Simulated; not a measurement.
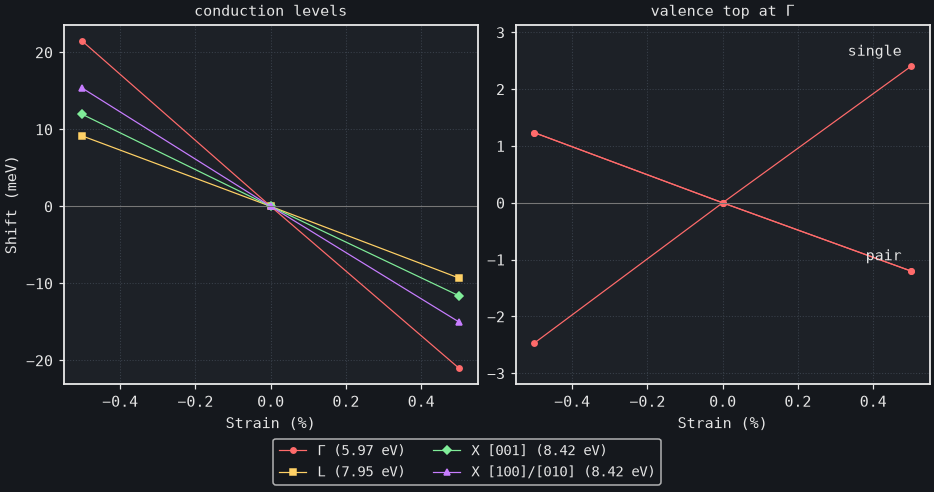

Shifts of the lowest conduction level at the points named, against the centre of the valence top at Γ (unstrained energies in the legend), and the splitting of that top about its centre. Directions are on the cubic axes.

System: rocksalt NaCl, space group Fm-3m (No. 225), 2 atoms in the primitive cell, in a cell relaxed beforehand; cubic a = 5.608 Å. Here the cell is stretched along z by ±0.5 %, with x and y held, and the atoms are carried along without relaxing. Computed with an electronic-structure code: r2SCAN, built-in PAW set, no spin polarisation, no spin-orbit coupling, 8×8×8 k mesh, 500 eV cutoff, fixed occupations.

How fast does each conduction level move?

Answer. For each 1 % of strain: −42 meV at Γ, −18 meV at L, −24 meV at X [001] and −30 meV at X [100]/[010].

What shear deformation potential follows for the X levels?

Answer. For the X levels E[001] − E[100] = Ξu (εzz − εxx), and the splitting is +7 meV for 1 %, so Ξu = 0.7 eV.

How does the valence top split?

Answer. The threefold valence top splits at 7 meV for each 1 % of strain; under tension the single level lies above the pair. With E(single) − E(pair) = 3b (εzz − εxx), b = +0.24 eV.

The PAW data sets were made with another functional. LDA, GGA and most meta-GGA functionals understate gaps. Spin-orbit coupling, left out here, splits this threefold top even without strain.

Time and hardware: 3 timed runs behind this (inputs of 2 atoms) took 1.2 to 2 s of wall time each, on one thread of AMD EPYC 9R45 (Zen 5). Launch command: `dft run input.yaml --threads 1 --pin off --max-ram 3072MiB --backend cpu --events-out ev --progress --plain --runs-dir out`. The hosts were shared with other jobs. The program was a development build.
